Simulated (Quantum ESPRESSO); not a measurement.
**SrFe2As2: magnetism against volume**

How does volume change the magnetic state of SrFe2As2?

Main program and level: Quantum ESPRESSO 7.5; PBE; plane waves with GBRV 1.5 PBE potentials, no spin-orbit coupling.

## (1) The structure

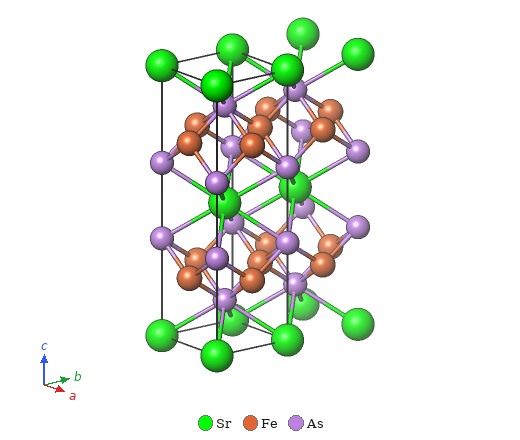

The cell as given, from a free direction (strontium green, iron orange, arsenic purple). 1×2×1 cells are drawn. This picture shows the conventional cell, with its axes. Some periodic images of atoms are drawn too.

As a file:

```cif
data_structure
_symmetry_space_group_name_H-M 'P 1'
_symmetry_Int_Tables_number 1
_cell_length_a 6.7764
_cell_length_b 6.7764
_cell_length_c 6.7764
_cell_angle_alpha 146.337
_cell_angle_beta 146.337
_cell_angle_gamma 48.346
_cell_volume 95.21
loop_
_atom_site_label
_atom_site_type_symbol
_atom_site_fract_x
_atom_site_fract_y
_atom_site_fract_z
_atom_site_occupancy
Sr1 Sr 0.00000 0.00000 0.00000 1
Fe2 Fe 0.25000 0.75000 0.50000 1
Fe3 Fe 0.75000 0.25000 0.50000 1
As4 As 0.36000 0.36000 0.00000 1
As5 As 0.64000 0.64000 0.00000 1
```

The cell comes from the Crystallography Open Database.

## (2) Volume 0.92, ferro ++

All lengths scale alike; the factor is that of the volume. Atoms keep their fractional places. Seeded atoms are those given a starting moment.

The input, pw.in:

```
&CONTROL
  calculation = 'scf'
  prefix = 'pwscf'
  outdir = './tmp'
  pseudo_dir = './pseudo'
  disk_io = 'nowf'
  tprnfor = .true.
  tstress = .true.
/
&SYSTEM
  ibrav = 0
  celldm(1) = 8
  nat = 5
  ntyp = 3
  ecutwfc = 40
  ecutrho = 280
  nbnd = 38
  occupations = 'smearing'
  smearing = 'fd'
  degauss = 0.00367493
  nspin = 2
  starting_magnetization(1) = 0
  starting_magnetization(2) = 0.175
  starting_magnetization(3) = 0
/
&ELECTRONS
  conv_thr = 1d-08
  electron_maxstep = 150
  mixing_beta = 0.3
/
ATOMIC_SPECIES
Sr     87.6200 sr_pbe_v1.uspp.F.UPF
Fe     55.8450 fe_pbe_v1.5.uspp.F.UPF
As     74.9216 as_pbe_v1.uspp.F.UPF
CELL_PARAMETERS alat
  -0.4507859385407    0.4507859385407    1.4203036614119
   0.4507859385407   -0.4507859385407    1.4203036614119
   0.4507859385407    0.4507859385407   -1.4203036614119
ATOMIC_POSITIONS crystal
Sr      0.0000000000    0.0000000000    0.0000000000
Fe      0.2500000000    0.7500000000    0.5000000000
Fe      0.7500000000    0.2500000000    0.5000000000
As      0.3600000000    0.3600000000    0.0000000000
As      0.6400000000    0.6400000000    0.0000000000
K_POINTS automatic
10 10 10 0 0 0
```

The run is started by

```sh
$ OMP_NUM_THREADS=1 mpirun -n 4 pw.x -nk 4 -in pw.in > pw.out
```

The log of the run:

```text
Program PWSCF v.7.5 starts

     Message from routine setup:
     using ibrav=0 with symmetry is DISCOURAGED, use correct ibrav instead

     K-points division:     npool     =       4
     Subspace diagonalization in iterative solution of the eigenvalue problem:

     bravais-lattice index     =            0
     lattice parameter (alat)  =       8.0000  a.u.
     unit-cell volume          =     591.0876 (a.u.)^3
     number of atoms/cell      =            5
     number of atomic types    =            3
     number of electrons       =        52.00
     number of Kohn-Sham states=           38
     kinetic-energy cutoff     =      40.0000  Ry
     charge density cutoff     =     280.0000  Ry
     scf convergence threshold =      1.0E-08
     mixing beta               =       0.3000
     number of iterations used =            8  plain     mixing
     Exchange-correlation= SLA  PW   PBE  PBE
                           (   1   4   3   4   0   0   0)

     celldm(1)=   8.000000  celldm(2)=   0.000000  celldm(3)=   0.000000
     celldm(4)=   0.000000  celldm(5)=   0.000000  celldm(6)=   0.000000

     crystal axes: (cart. coord. in units of alat)
               a(1) = (  -0.450786   0.450786   1.420304 )
               a(2) = (   0.450786  -0.450786   1.420304 )
               a(3) = (   0.450786   0.450786  -1.420304 )

     reciprocal axes: (cart. coord. in units 2 pi/alat)
               b(1) = ( -0.000000  1.109174  0.352037 )
               b(2) = (  1.109174 -0.000000  0.352037 )
               b(3) = (  1.109174  1.109174  0.000000 )

     PseudoPot. # 1 for Sr read from file:
     sr_pbe_v1.uspp.F.UPF
     Pseudo is Ultrasoft + core correction, Zval = 10.0

     PseudoPot. # 2 for Fe read from file:
     fe_pbe_v1.5.uspp.F.UPF
     Pseudo is Ultrasoft + core correction, Zval = 16.0

     PseudoPot. # 3 for As read from file:
     as_pbe_v1.uspp.F.UPF
     Pseudo is Ultrasoft + core correction, Zval =  5.0

     atomic species   valence    mass     pseudopotential
     Sr               10.00    87.62000     Sr( 1.00)
     Fe               16.00    55.84500     Fe( 1.00)
     As                5.00    74.92160     As( 1.00)

     Starting magnetic structure
     atomic species   magnetization
     Sr              0.000
     Fe              0.175
     As              0.000

     16 Sym. Ops., with inversion, found

   Cartesian axes

     site n.     atom                  positions (alat units)
         1        Sr     tau(   1) = (   0.0000000   0.0000000   0.0000000  )
         2        Fe     tau(   2) = (   0.4507859   0.0000000   0.7101518  )
         3        Fe     tau(   3) = (   0.0000000   0.4507859   0.7101518  )
         4        As     tau(   4) = (  -0.0000000   0.0000000   1.0226186  )
         5        As     tau(   5) = (   0.0000000   0.0000000   1.8179887  )

     number of k points=   102  Fermi-Dirac smearing, width (Ry)=  0.0037

     Number of k-points >= 100: set verbosity='high' to print them.

     Dense  grid:    46709 G-vectors     FFT dimensions: (  72,  72,  72)

     Smooth grid:    20297 G-vectors     FFT dimensions: (  54,  54,  54)

     Check: negative core charge=   -0.000016
     Generating pointlists ...
     new r_m :   0.3099 (alat units)  2.4795 (a.u.) for type    1
     new r_m :   0.2263 (alat units)  1.8100 (a.u.) for type    2
     new r_m :   0.2263 (alat units)  1.8100 (a.u.) for type    3

     Initial potential from superposition of free atoms

     starting charge      49.9658, renormalised to      52.0000

     negative rho (up, down):  3.318E-02 3.318E-02
     Starting wfcs are   47 randomized atomic wfcs

     Self-consistent Calculation

     iteration #  1     ecut=    40.00 Ry     beta= 0.30
     Davidson diagonalization with overlap
     ethr =  1.00E-02,  avg # of iterations =  3.2

     negative rho (up, down):  3.245E-02 3.247E-02

     total energy              =    -651.42178059 Ry
     estimated scf accuracy    <       1.26589476 Ry

     total magnetization       =     3.31 Bohr mag/cell
     absolute magnetization    =     3.76 Bohr mag/cell

     iteration #  2     ecut=    40.00 Ry     beta= 0.30
     Davidson diagonalization with overlap
     ethr =  2.43E-03,  avg # of iterations =  2.1

     negative rho (up, down):  3.233E-02 3.234E-02

     total energy              =    -651.42933596 Ry
     estimated scf accuracy    <       0.48834301 Ry

     total magnetization       =     4.17 Bohr mag/cell
     absolute magnetization    =     4.46 Bohr mag/cell

     [... further iterations left out ...]

     iteration # 29     ecut=    40.00 Ry     beta= 0.30
     Davidson diagonalization with overlap
     ethr =  1.21E-10,  avg # of iterations =  3.0

     negative rho (up, down):  3.297E-02 3.295E-02

     total energy              =    -651.55838511 Ry
     estimated scf accuracy    <       0.00000002 Ry

     total magnetization       =     0.92 Bohr mag/cell
     absolute magnetization    =     1.09 Bohr mag/cell

     iteration # 30     ecut=    40.00 Ry     beta= 0.30
     Davidson diagonalization with overlap
     ethr =  3.15E-11,  avg # of iterations =  2.6

     negative rho (up, down):  3.297E-02 3.295E-02

     Magnetic moment per site  (integrated on atomic sphere of radius R)
     atom   1 (R=0.310)  charge=  8.2214  magn=  0.0010
     atom   2 (R=0.226)  charge= 14.1759  magn=  0.4721
     atom   3 (R=0.226)  charge= 14.1759  magn=  0.4721
     atom   4 (R=0.226)  charge=  2.4637  magn= -0.0220
     atom   5 (R=0.226)  charge=  2.4637  magn= -0.0220

     End of self-consistent calculation

     Number of k-points >= 100: set verbosity='high' to print the bands.

     the Fermi energy is    12.1623 ev

!    total energy              =    -651.55838518 Ry
     estimated scf accuracy    <          5.3E-09 Ry
     smearing contrib. (-TS)   =      -0.00282590 Ry
     internal energy E=F+TS    =    -651.55555928 Ry

     The total energy is F=E-TS. E is the sum of the following terms:
     one-electron contribution =    -445.74191280 Ry
     hartree contribution      =     246.21242855 Ry
     xc contribution           =    -140.18191607 Ry
     ewald contribution        =    -311.84415896 Ry

     total magnetization       =     0.91 Bohr mag/cell
     absolute magnetization    =     1.09 Bohr mag/cell

     convergence has been achieved in  30 iterations

     negative rho (up, down):  3.297E-02 3.295E-02

     Forces acting on atoms (cartesian axes, Ry/au):

     atom    1 type  1   force =     0.00000000    0.00000000    0.00000000
     atom    2 type  2   force =     0.00000000    0.00000000    0.00000000
     atom    3 type  2   force =     0.00000000    0.00000000    0.00000000
     atom    4 type  3   force =     0.00000000   -0.00000000   -0.01552852
     atom    5 type  3   force =    -0.00000000   -0.00000000    0.01552852

     Total force =     0.021961     Total SCF correction =     0.000015

     Computing stress (Cartesian axis) and pressure

     negative rho (up, down):  3.297E-02 3.295E-02
          total   stress  (Ry/bohr**3)                   (kbar)     P=       42.48
   0.00035342   0.00000000   0.00000000           51.99        0.00        0.00
   0.00000000   0.00035342   0.00000000            0.00       51.99        0.00
   0.00000000   0.00000000   0.00015953            0.00        0.00       23.47

=------------------------------------------------------------------------------=
   JOB DONE.
=------------------------------------------------------------------------------=
```

Wall time 12 min (4 MPI ranks of Arm Neoverse V1, shared host); peak memory 0.92 GiB.

Spin moment in the atom's sphere by atom:

| atom | spin moment in the atom's sphere (μB) |
| --- | --- |
| Sr1 | 0.001 |
| Fe2 | 0.472 |
| Fe3 | 0.472 |
| As4 | -0.022 |
| As5 | -0.022 |

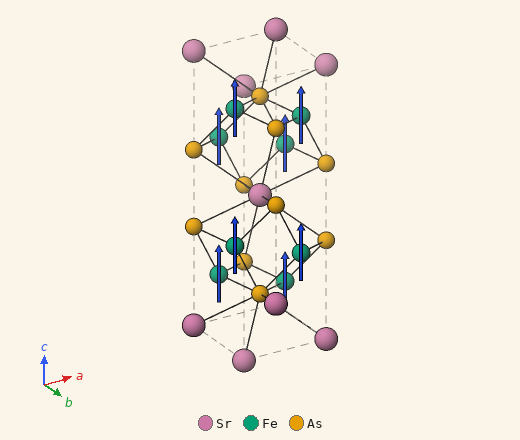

Spin moment in the atom's sphere as arrows, the longest 0.472 μB. Up and down stand for the sign. Arrows give size and sign along the axis of quantisation, drawn up and down the page. Some periodic images of atoms are drawn too.

This step gave:

* smearing term TS: 0.03845 eV
* pressure: 4.248 GPa
* magnetization: 0.914 μB
* absolute magnetization: 1.089 μB
* final state: ferromagnetic

## (3) Volume 0.92, antiferro +-

Edit pw.in of step 2 so:

```diff
@@ -13,6 +13,6 @@
   nat = 5
-  ntyp = 3
+  ntyp = 4
   ecutwfc = 40
   ecutrho = 280
-  nbnd = 38
+  nbnd = 36
   occupations = 'smearing'
@@ -23,3 +23,4 @@
   starting_magnetization(2) = 0.175
-  starting_magnetization(3) = 0
+  starting_magnetization(3) = -0.175
+  starting_magnetization(4) = 0
 /
@@ -32,3 +33,4 @@
 Sr     87.6200 sr_pbe_v1.uspp.F.UPF
-Fe     55.8450 fe_pbe_v1.5.uspp.F.UPF
+Fe1    55.8450 fe_pbe_v1.5.uspp.F.UPF
+Fe2    55.8450 fe_pbe_v1.5.uspp.F.UPF
 As     74.9216 as_pbe_v1.uspp.F.UPF
@@ -40,4 +42,4 @@
 Sr      0.0000000000    0.0000000000    0.0000000000
-Fe      0.2500000000    0.7500000000    0.5000000000
-Fe      0.7500000000    0.2500000000    0.5000000000
+Fe1     0.2500000000    0.7500000000    0.5000000000
+Fe2     0.7500000000    0.2500000000    0.5000000000
 As      0.3600000000    0.3600000000    0.0000000000
```

The log of the run:

```text
     [... lines left out ...]
Program PWSCF v.7.5 starts
     [... lines left out ...]
     number of atoms/cell      =            5
     [... lines left out ...]
     number of electrons       =        52.00
     number of Kohn-Sham states=           36
     kinetic-energy cutoff     =      40.0000  Ry
     charge density cutoff     =     280.0000  Ry
     scf convergence threshold =      1.0E-08
     [... lines left out ...]
      8 Sym. Ops. (no inversion) found
     [... lines left out ...]
     number of k points=   102  Fermi-Dirac smearing, width (Ry)=  0.0037
     [... lines left out ...]
     iteration # 19     ecut=    40.00 Ry     beta= 0.30
     [... lines left out ...]
     Magnetic moment per site  (integrated on atomic sphere of radius R)
     atom   1 (R=0.310)  charge=  8.2202  magn=  0.0000
     atom   2 (R=0.226)  charge= 14.1716  magn=  1.1576
     atom   3 (R=0.226)  charge= 14.1717  magn= -1.1583
     atom   4 (R=0.226)  charge=  2.4708  magn=  0.0000
     atom   5 (R=0.226)  charge=  2.4708  magn=  0.0000
     [... lines left out ...]
     the Fermi energy is    12.2046 ev
!    total energy              =    -651.55953180 Ry
     estimated scf accuracy    <          3.2E-09 Ry
     smearing contrib. (-TS)   =      -0.00273507 Ry
     [... lines left out ...]
     total magnetization       =    -0.00 Bohr mag/cell
     absolute magnetization    =     2.65 Bohr mag/cell
     convergence has been achieved in  19 iterations
     [... lines left out ...]
     Total force =     0.013567     Total SCF correction =     0.000042
     [... lines left out ...]
          total   stress  (Ry/bohr**3)                   (kbar)     P=       60.56
     [... lines left out ...]
```

Run time: 8 min. Hardware: 4 MPI ranks; peak memory 1 GiB; 32 min of CPU time.

Spin moment in the atom's sphere by atom:

| atom | spin moment in the atom's sphere (μB) |
| --- | --- |
| Sr1 | 0.00 |
| Fe2 | 1.16 |
| Fe3 | -1.16 |
| As4 | 0.00 |
| As5 | 0.00 |

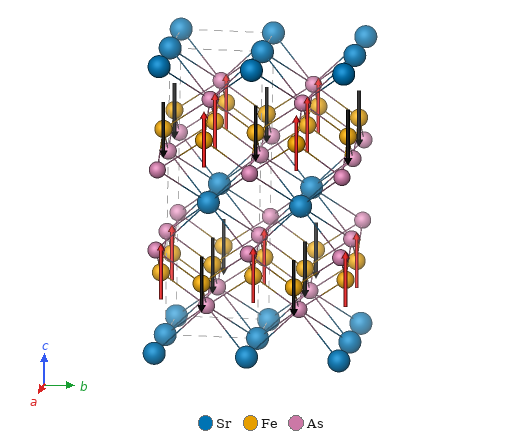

Spin moment in the atom's sphere as arrows, the longest 1.16 μB. Up and down stand for the sign. Arrows give size and sign along the axis of quantisation, drawn up and down the page. The two directions have two colours. 2×2×1 conventional cells are drawn. Some periodic images of atoms are drawn too.

Read from the output:

* smearing term TS: 0.03721 eV
* pressure: 6.056 GPa
* magnetization: 0 μB
* absolute magnetization: 2.652 μB
* final state: antiferromagnetic

## (4) Volume 0.92, no spin polarisation

Edit pw.in of step 3 so:

```diff
@@ -13,3 +13,3 @@
   nat = 5
-  ntyp = 4
+  ntyp = 3
   ecutwfc = 40
@@ -20,7 +20,2 @@
   degauss = 0.00367493
-  nspin = 2
-  starting_magnetization(1) = 0
-  starting_magnetization(2) = 0.175
-  starting_magnetization(3) = -0.175
-  starting_magnetization(4) = 0
 /
@@ -33,4 +28,3 @@
 Sr     87.6200 sr_pbe_v1.uspp.F.UPF
-Fe1    55.8450 fe_pbe_v1.5.uspp.F.UPF
-Fe2    55.8450 fe_pbe_v1.5.uspp.F.UPF
+Fe     55.8450 fe_pbe_v1.5.uspp.F.UPF
 As     74.9216 as_pbe_v1.uspp.F.UPF
@@ -42,4 +36,4 @@
 Sr      0.0000000000    0.0000000000    0.0000000000
-Fe1     0.2500000000    0.7500000000    0.5000000000
-Fe2     0.7500000000    0.2500000000    0.5000000000
+Fe      0.2500000000    0.7500000000    0.5000000000
+Fe      0.7500000000    0.2500000000    0.5000000000
 As      0.3600000000    0.3600000000    0.0000000000
```

The log of the run:

```text
     [... lines left out ...]
Program PWSCF v.7.5 starts
     [... lines left out ...]
     number of atoms/cell      =            5
     [... lines left out ...]
     number of electrons       =        52.00
     number of Kohn-Sham states=           36
     kinetic-energy cutoff     =      40.0000  Ry
     charge density cutoff     =     280.0000  Ry
     scf convergence threshold =      1.0E-08
     [... lines left out ...]
     16 Sym. Ops., with inversion, found
     [... lines left out ...]
     number of k points=   102  Fermi-Dirac smearing, width (Ry)=  0.0037
     [... lines left out ...]
     iteration # 12     ecut=    40.00 Ry     beta= 0.30
     [... lines left out ...]
     the Fermi energy is    12.1471 ev
!    total energy              =    -651.55784473 Ry
     estimated scf accuracy    <          2.4E-09 Ry
     smearing contrib. (-TS)   =      -0.00275612 Ry
     [... lines left out ...]
     convergence has been achieved in  12 iterations
     [... lines left out ...]
     Total force =     0.032387     Total SCF correction =     0.000004
     [... lines left out ...]
          total   stress  (Ry/bohr**3)                   (kbar)     P=       39.46
     [... lines left out ...]
```

The job ended after 2.7 min (4 MPI ranks; peak memory 0.69 GiB; 11 min of CPU time).

This step gave:

- smearing term TS: 0.03750 eV
- pressure: 3.946 GPa
- final state: non-magnetic (no spin polarisation)

(Continued in part 2 of 2.)

[Logs and program files are shortened in this print: banners, set-up blocks, solver, clock and traceback lines can be left out without a mark of their own.]

[Logs are printed without paths, hosts, clocks, repeated set-up lines and the standing remarks that a program may print on its own settings, such as how far it seeks lower states.]

[Hosts, paths, dates, database ids (printed as entryN), source tags and the programs' standing remarks are cut or masked in the printed files.]

[Where a cell is said to come from a database of computed structures, the database is the Materials Project.]
